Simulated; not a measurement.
**Single-point calculation of SrO**

SrO (Fm-3m, 2 atoms in the cell), computed with DFT, PBE, all-electron LAPW, no spin polarisation.

The structure derives from an entry of the Crystallography Open Database.

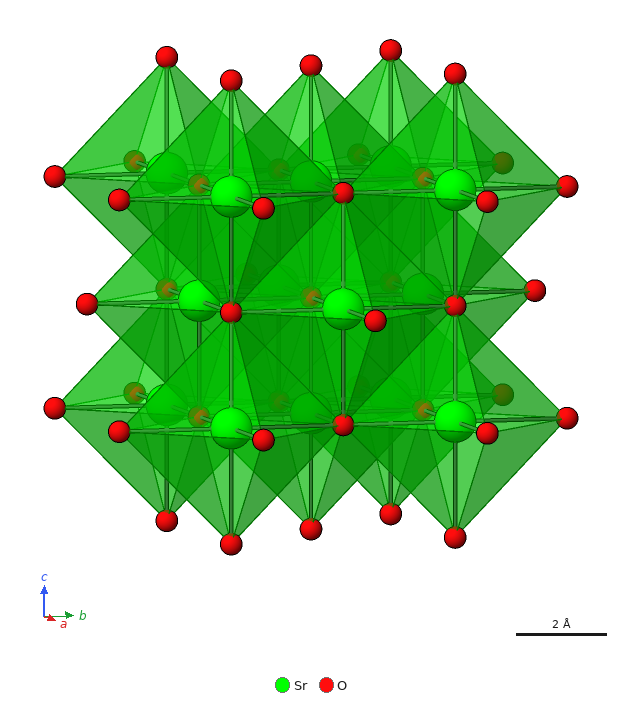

The structure as given in the input (polyhedral view of the cell 4 times as large as that of the calculation, set on its symmetry axes, seen slightly off an axis; polyhedra are completed across the faces of the cell).

Input:
```yaml
crystal:
  lattice:
    - [0.0, 2.5910389797, 2.5910389797]
    - [2.5910389797, 0.0, 2.5910389797]
    - [2.5910389797, 2.5910389797, 0.0]
  atoms:
    - { symbol: Sr, position: [0.0, 0.0, 0.0] }
    - { symbol: O, position: [0.5, 0.5, 0.5] }
kpoints:
  mp_grid: { grid: [8, 8, 8] }
scf:
  occupations: { method: fermi_dirac, width: 0.02 }
hamiltonian:
  xc: pbe
  pseudopotentials: { kind: all_electron, lapw: { basis_error: 0.00025 } }
output:
  forces: true
  stress: true
  eigenvalues: true
accuracy: medium
```

Launched with:
```bash
dft run input.yaml --threads 1 --pin off --max-ram 2048MiB --backend cpu --events-out ev --progress --plain --runs-dir out
```

Output:
```
LAPW: plane waves up to 8.082 Å⁻¹, error target 2.5e-4 eV per atom; small_component_spin mean_spin; O in spheres of 1.260 Å, 6 of its electrons in bands, Dirac shells []; Sr in spheres of 1.331 Å, 28 of its electrons in bands, Dirac shells [] (how accurate: hamiltonian.pseudopotentials.lapw.basis_error, Limitations)
Engine: dft, aarch64-unknown-linux-gnu
Pseudopotentials: kind: all_electron
Pseudopotential: Sr, LAPW, valence charge 28, lapw/all_electron/scalar/gaussian/Sr, Koelling and Harmon's equation, gaussian nucleus
Pseudopotential: O, LAPW, valence charge 6, lapw/all_electron/scalar/gaussian/O, Koelling and Harmon's equation, gaussian nucleus
Functional definition: PBE
  parameter kappa = 0.804
  parameter beta = 0.06672455060314922
  exchange = pbe_x(kappa = kappa, mu = beta*pi^2/3)
  correlation = pbe_c(beta = beta)
Crystal: 2 atoms, lattice volume = 34.790 Å³
Basis set: ecut = 248.89047085425605 eV, 331 PW (Γ), exchange–correlation at level 2
Bands: 21, of which v1, the nominal top of the filled ones, is band 17 counted from 1 (16 counted from 0)
Symmetry: 48 space group operations
Space group: Fm-3m (ITA 225), of the structure as read, at distance tolerance 3.3e-5 Å
k-points: 29 of 512
Non-local potential: Sr, projectors of the file, none
Non-local potential: O, projectors of the file, none
Initial density: superposition of atomic densities (chi_scale 0.1, normalization cell, long waves kept (reshape's long-wave potential 0.00 eV rms))
Initial wavefunctions: plane waves of lowest kinetic energy (no species holds an atomic orbital)
Functional: x = pbe(κ = 0.804, μ = 0.2195149727645171), c = pbe(β = 0.06672455060314922)
iter 1 solved again at ethr=7.68e-3 eV; its pass at ethr=1.00e-1 eV (dr2=2.61e0 eV) is discarded
SCF iter   1: F=—  HF=-88572.584842 eV  |F-HF|=—  |Δ(HF+E_count)|=         —  Δρ=6.97e-2  dr2=2.61e0  ethr=7.68e-3  ⟨swp⟩=2.0  Hψ=3764  notcnv=0
preconditioner: auto → none  [insulator: Δε(μ)=6.338 eV  Ē_g=17.253 eV  σ=0.020 eV  W_gap=1.00  n_scr=14 (ndim 8)  ℏωp=23.6 eV  f_vac=0.000  D(μ)=0.00/eV (n_scr^D=0)  ε∞_Penn≈2.9]
SCF iter   2: F=—  HF=-88571.956643 eV  |F-HF|=—  |Δ(HF+E_count)|=   6.28e-1  Δρ=3.87e-2  dr2=7.60e-1  ethr=7.68e-3  ⟨swp⟩=3.0  Hψ=1931  notcnv=0
SCF iter   3: F=—  HF=-88570.484873 eV  |F-HF|=—  |Δ(HF+E_count)|=    1.47e0  Δρ=1.88e-2  dr2=1.92e-1  ethr=2.23e-3  ⟨swp⟩=3.0  Hψ=1914  notcnv=0
SCF iter   4: F=—  HF=-88570.561204 eV  |F-HF|=—  |Δ(HF+E_count)|=         —  Δρ=1.85e-2  dr2=1.93e-1  ethr=5.64e-4  ⟨swp⟩=3.0  Hψ=2062  notcnv=0
the basis was enlarged: its passes take 140.3 KiB over the memory plan, 1 of 1 planned eigensolver slots
SCF iter   5: F=—  HF=-88570.468801 eV  |F-HF|=—  |Δ(HF+E_count)|=   9.24e-2  Δρ=6.39e-3  dr2=2.30e-2  ethr=5.64e-4  ⟨swp⟩=2.2  Hψ=1745  notcnv=0
iter 6 solved again at ethr=2.25e-7 eV; its pass at ethr=6.77e-5 eV (dr2=7.64e-5 eV) is discarded
SCF iter   6: F=—  HF=-88570.456264 eV  |F-HF|=—  |Δ(HF+E_count)|=   1.25e-2  Δρ=3.63e-4  dr2=7.65e-5  ethr=2.25e-7  ⟨swp⟩=2.7  Hψ=3134  notcnv=0
SCF iter   7: F=—  HF=-88570.456189 eV  |F-HF|=—  |Δ(HF+E_count)|=   7.57e-5  Δρ=9.93e-5  dr2=5.60e-6  ethr=2.25e-7  ⟨swp⟩=2.0  Hψ=1740  notcnv=0
SCF iter   8: F=-88570.456195 eV  HF=-88570.456195 eV  |F-HF|=3.44e-8  |Δ(HF+E_count)|=   6.76e-6  Δρ=8.69e-6  dr2=3.84e-8  ethr=1.65e-8  ⟨swp⟩=2.0  Hψ=1740  notcnv=0
SCF 1 converged in 8 iterations: F = -88570.456195 eV  dr2 = 3.84e-8
```

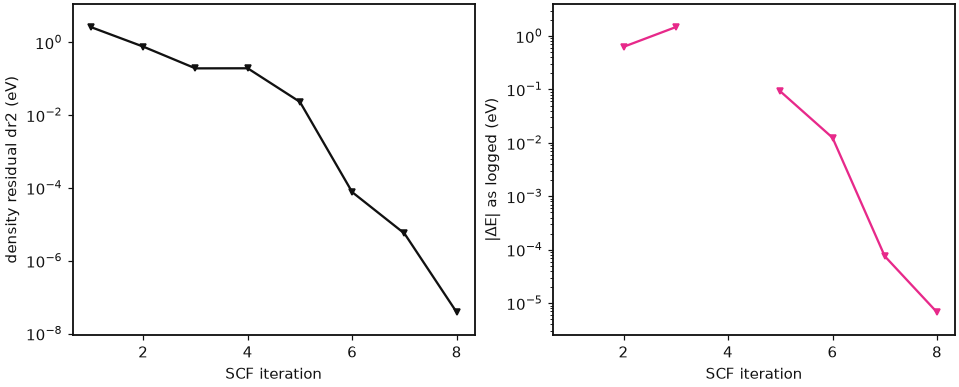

Convergence of the self-consistent field: density residual dr2 and size of the energy change against the SCF iteration. The residual falls almost steadily, with no more than small rises.

```
SCF converged after 8 iterations
Free energy (F): -88570.456195 eV
Harris-Foulkes:  -88570.456195 eV  (|F-HF|=3.44e-8)
Internal energy: -88570.456195 eV  (E = F + TS)
E sigma→0 (E₀):  -88570.456195 eV
Fermi energy:    10.783178 eV
--- Per-component energies (eV) ---
  E_band       = -3199.050466
  E_kinetic    = 91134.361977
  E_xc         = -3098.242258
  E_electrostatic = -176606.575914  (all electrons and nuclei)
  E_smearing   = -0.000000  (= −TS)
  E_closure    = 0.000000  (closes the sum)
  E_atoms      = -88558.394032  (free atoms, spherical and without spin; not in F)
  Σ components = -88570.456195   (vs F -88570.456195, Δ=0.00e0)
  Basis errors (estimates in eV, not in F): energy 9.5e-5 per atom: plane waves 8.7e-5 (6.7e-5 summed), levels above the bands 8.8e-147, relativity 3.6e-9, radial functions 7.4e-6, core shells 1.8e-8; eigenvalues (radial functions only) 1.8e-6; not estimated: angular momenta, meshes, grids; target (lapw.basis_error) 2.5e-4; muffin-tin radii O 1.260 Å, Sr 1.331 Å
--- Forces (eV/Å), atoms counted from 1 ---
  atom   1  Sr    -0.00000000     0.00000000    -0.00000000
  atom   2  O      0.00000000    -0.00000000     0.00000000
  max |Σ_I F_I| component: 5.19e-30 eV/Å
--- Stress (GPa, compression-positive) ---
        0.641323       0.000000       0.000000
        0.000000       0.641323       0.000000
        0.000000       0.000000       0.641323
  P = ⅓ Tr σ = 0.6413 GPa (6.413 kbar)
--- Band table (eV; the first three rows and the last of 29) ---
  k-point 0: bands = ["-315.6775", "-238.0471", "-238.0471", "-238.0471", "-109.9924", "-109.9924", "-109.9924", "-109.9882", "-109.9882", "-23.2713", "-5.9117", "-4.9330", "-4.9330", "-4.9330", "9.1207", "9.1207", "9.1207", "12.9631", "15.3262", "15.3262", "15.3262"]
  k-point 1: bands = ["-315.6775", "-238.0471", "-238.0471", "-238.0471", "-109.9924", "-109.9924", "-109.9924", "-109.9882", "-109.9882", "-23.2533", "-6.2716", "-4.9446", "-4.9446", "-4.6188", "8.6798", "8.9370", "8.9370", "13.6512", "15.1669", "15.6205", "15.6205"]
  k-point 2: bands = ["-315.6775", "-238.0471", "-238.0471", "-238.0471", "-109.9924", "-109.9924", "-109.9924", "-109.9882", "-109.9882", "-23.2094", "-6.8227", "-4.9723", "-4.9723", "-4.1785", "7.8814", "8.5386", "8.5386", "15.0337", "15.2138", "16.4211", "16.4211"]
  k-point 28: bands = ["-315.6775", "-238.0471", "-238.0471", "-238.0471", "-109.9924", "-109.9924", "-109.9924", "-109.9882", "-109.9882", "-23.1086", "-6.5634", "-5.5584", "-5.5584", "-4.3631", "8.0469", "8.6839", "8.6839", "15.0996", "15.0996", "17.6119", "20.0970"]
```

Results in brief:

| quantity | value |
| --- | --- |
| outcome | converged |
| space group (tolerance 0.01 Å) | Fm-3m (225) |
| electrons in bands (core shells apart) | 34 |
| free energy | −88570.4562 eV |
| Fermi energy | 10.783 eV |
| gap on the k-point mesh | 3.32 eV |
| pressure | 0.64 GPa |
| largest force (length of the vector) | under 0.001 eV/Å |
| hardware | 1 thread of an Arm (aarch64) CPU, shared host |
| wall time | 5.9 s |
| peak memory | 0.33 GiB |

Remarks:

Settings chosen away from the usual ones: accuracy = "medium".
